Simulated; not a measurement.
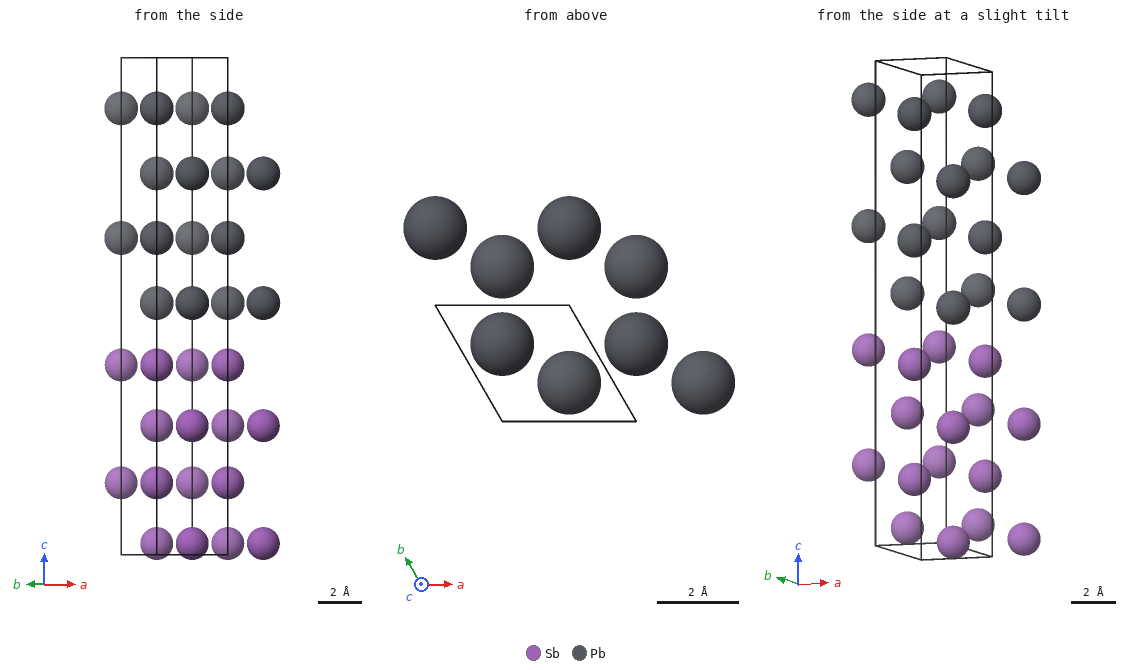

A spheres-only picture of a periodic stack of two materials, seen from the side, from above and from the side at a slight tilt; the box is the simulation cell in a reduced setting, and 2×2 cells are drawn in the plane (a layer on the cell's face shows at both ends).

Q: Which crystals and which planes make up the interface?

A: Sb (0 0 1) (P6_3/mmc, 4 atoms) and Pb (0 0 1) (P6_3/mmc, 4 atoms).

Q: Give the in-plane cell and the period of the stack.

A: The in-plane vectors are 3.32 and 3.32 Å long, those of Sb, to which Pb is strained; the stack repeats after 23.2 Å.

The atoms and the stacking vector were relaxed with the program, DFT PBEsol, scalar-relativistic, plane waves, PAW, the in-plane cell held. The two parents, named as they started, are listed structures, not always the stable forms, and thin layers can change their stacking on relaxation.

Time and hardware: the PBEsol cell relaxation behind this (8 atoms in its input) needed 2 min of wall time on one thread (processor not recorded). The program was a development build.
